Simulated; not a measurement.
# Reflection and absorption of Cs₂AgBiBr₆

Cs₂AgBiBr₆ in the cubic space group Fm3̄m, a = 11.232 Å. The response was computed with PBE, from independent transitions between the bands, on a mesh of 4 × 4 × 4 k-points, with Gaussian lines of 0.17 eV full width. The curves follow from the dielectric function.

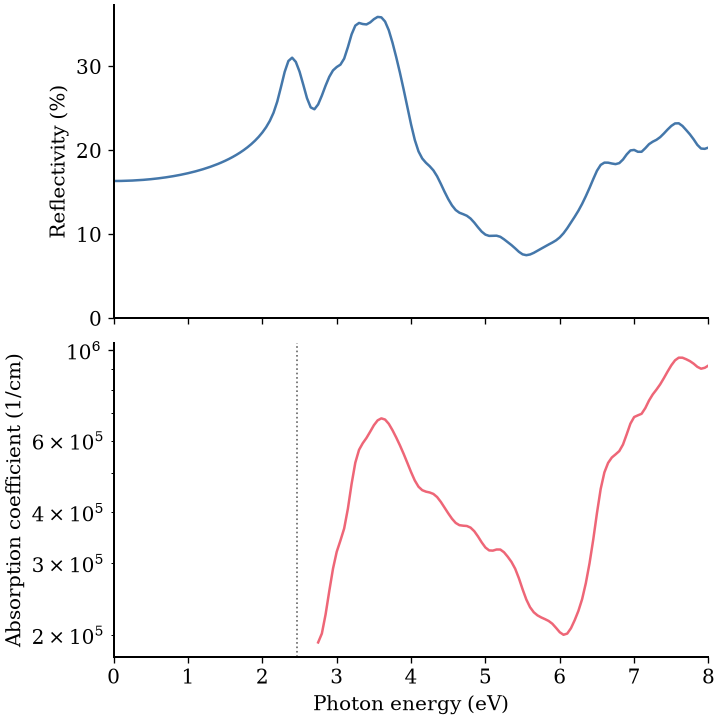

At normal incidence a surface in air reflects 22.1 % of light of 2.0 eV. In the range shown reflectivity peaks at 3.5 eV with 36 %. The dotted line marks the smallest vertical gap on the mesh, 2.47 eV. The absorption curve is drawn from 2.7 eV on, since nearer the gap the width of the lines shapes it. At 3.5 eV the coefficient is 650000 per cm, so the intensity falls to 1/e within 15.3 nm.

Weak waves in the curves can still stem from the k-mesh. Excitons are missing, so measured absorption is stronger near its onset. Local fields are left out too. The smallest gap of all, 1.26 eV on the mesh, is indirect; the weak absorption that sets in there needs phonons and is missing here. PBE as a rule gives too small a gap, while the missing spin–orbit coupling, sizeable for Bi, as a rule widens it.

Run time: 44 s on 4 threads of Intel Xeon Platinum 8488C (Sapphire Rapids), shared host (SCF and optical response, PBE, Cs2AgBiBr6, 10 atoms, k-mesh 4×4×4, cutoff 420 eV, dense mesh 4×4×4).
